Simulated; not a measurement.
AlSiH$_{3}$F (charge −1): single-point calculation

- system: AlSiH$_{3}$F, charge −1
- method: RKS wB97M-V/def2-TZVPPD

The geometry comes from this level: PBE0-D4/def2-TZVPD.

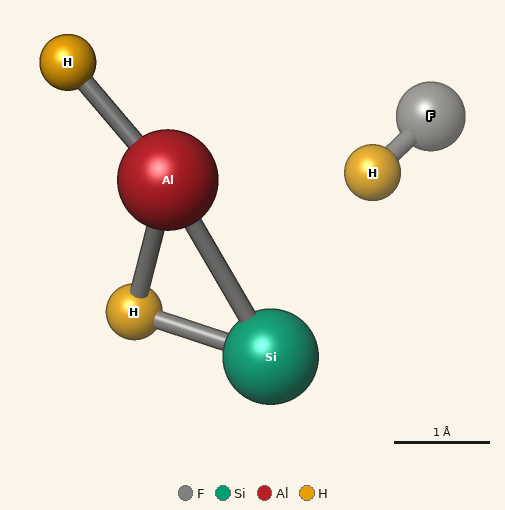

Figure 1. The structure as given in the input (ball-and-stick view, seen at a tilt). Sticks mark near contacts.

The input
```yaml
crystal:
  periodic: [false, false, false]
  atoms:
    - {symbol: F, position_ang: [-1.722356, -1.350250, 1.990523]}
    - {symbol: Si, position_ang: [-0.870528, -1.466750, -1.281657]}
    - {symbol: Al, position_ang: [0.167170, 0.339545, -0.471012]}
    - {symbol: H, position_ang: [0.731257, -1.393924, -0.957848]}
    - {symbol: H, position_ang: [1.304197, 1.275836, 0.216978]}
    - {symbol: H, position_ang: [-1.353745, -1.246679, 1.097977]}
basis:
  gaussian: {orbitals: "def2-TZVPPD.json"}
total_charge: -1
hamiltonian: {xc: {name: wB97M-V}}
```

Machine: 2 threads of Arm Neoverse V1, 23 GiB of memory available, shared host.

Command:
```bash
dft run in.yaml --threads 2 --pin off --events-out ev --progress --plain --max-ram 4352MiB
```

Log
```
Functional definition: wB97M-V
  name "wB97M-V"
  cite "Mardirossian & Head-Gordon, J. Chem. Phys. 144, 214110 (2016) doi:10.1063/1.4952647"
  cite "Becke, J. Chem. Phys. 107, 8554 (1997) doi:10.1063/1.475007"
  cite "Vydrov & Van Voorhis, J. Chem. Phys. 133, 244103 (2010) doi:10.1063/1.3521275"
  # Of w^i u^j: cxij and so on, Table III.
  parameter omega = 0.3/bohr
  parameter cx = 0.15
  parameter cx01 = 1.007
  parameter cx10 = 0.259
  parameter css00 = 0.443
  parameter css04 = -1.437
  parameter css10 = -4.535
  parameter css20 = -3.390
  parameter css43 = 4.278
  parameter cos00 = 1.000
  parameter cos10 = 1.358
  parameter cos20 = 2.924
  parameter cos21 = -8.812
  parameter cos60 = -1.390
  parameter cos61 = 9.142
  parameter b = 6.0
  parameter c = 0.01
  gx(w, u) = 1 - cx + cx01*u + cx10*w
  gss(w, u) = css00 + css04*u^4 + css10*w + css20*w^2 + css43*w^4*u^3
  gos(w, u) = cos00 + cos10*w + (cos20 + cos21*u)*w^2 + (cos60 + cos61*u)*w^6
  exchange = spin_sum(e_x_unif_sr(omega)*gx(b97_w, b97_u_x)) + cx*exact_x_sr(omega) + exact_x_lr(omega)
  correlation = spin_sum(e_c_pw_mod_same_spin*gss(b97_w, b97_u_same))
      + integral(e_c_pw_mod_opposite_spin*gos(b97_w_opposite, b97_u_opposite)) + vv10(b, c)
985 factors; their error is unknown
280 factors; integrals over basis functions are off by at most 3.1e-5 eV
mean field evaluation 1: about -17238.3825 eV, gradient 2.1e1 eV
mean field evaluation 2: about -17238.8790 eV, gradient 2.0e1 eV
mean field evaluation 4: about -17239.5458 eV, gradient 1.0e0 eV
mean field evaluation 8: about -17239.5603 eV, gradient 8.6e-2 eV
mean field evaluation 16: about -17239.5834 eV, gradient 6.1e-4 eV
mean field -17239.58336463 eV, -633.5430032407 hartree, gradient 4.5e-5 eV, S^2 0.000000; 0 other end points of the search recorded, 0 dependent functions left out
reference -17239.58342629 eV, -633.5430055066 hartree; 20, 20 occupied and 167, 167 virtual orbitals, 985 factors
Total energy: -17239.58342629 eV, -633.5430055066 hartree
```

Summary

```tsv
quantity	value
outcome	converged
total energy	−17239.5834 eV
SCF solution under orbital rotations	stable
wall time	10 s (CPU time 19 s)
peak memory	0.51 GiB
```
